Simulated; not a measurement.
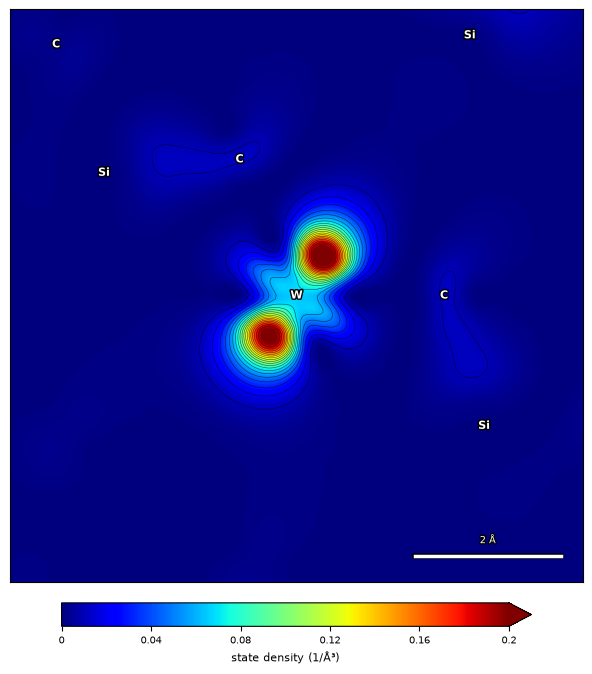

*W on a silicon site in SiC (48-site supercell, relaxed). Density of the Kohn–Sham states between −0.57 and −0.11 eV from the Fermi level (set midway between the highest filled and lowest empty level), scaled to one electron: a map on a plane through the defect site (centre) and two of its neighbours; periodic copies of the defect may show near the edges.*

Host space group P6_3mc; k mesh 2×2×2, Gaussian smearing of 0.05 eV; spin-polarised. Periodic copies of the defect are only 7.3 Å apart, so its states may overlap. The defect started at one place with small seeded moments; other sites and spin states weren't tried.

All numbers below come from DFT PBE, scalar-relativistic, plane waves, PAW.

In a PAW calculation such maps are meaningful between the atoms, not at the nuclei.

**Describe this state.**

The summed density of these states is localised: about 75 % of it stands above the even share that like atoms far from the site hold, and about 75 % lies on the five atoms within 2.1 Å of the site, out of 48. The largest shares are on the W atom at the site (45 %) and four C atoms 2.1 Å from the site (30 % together). Shares are sums over atomic cells sized by the Bader volumes. Projected on a minimal set of atomic orbitals, a measure other than the cells, its character is W 5d (65 %), Si 3p (15 %) and C 2p (15 %). The window holds 2 spin-orbitals, filled, all of one spin. The perfect supercell's gap on this k mesh is 2.3 eV (semilocal functionals narrow gaps, and a coarse mesh can miss the band edges).

Run times: 25 s (state densities), 11 s (perfect supercell) and 6.1 min (neutral defect), on 4 threads of Intel(R) Xeon(R) Platinum 8259CL CPU @ 2.50GHz (Skylake/Cascade Lake), on a shared host.
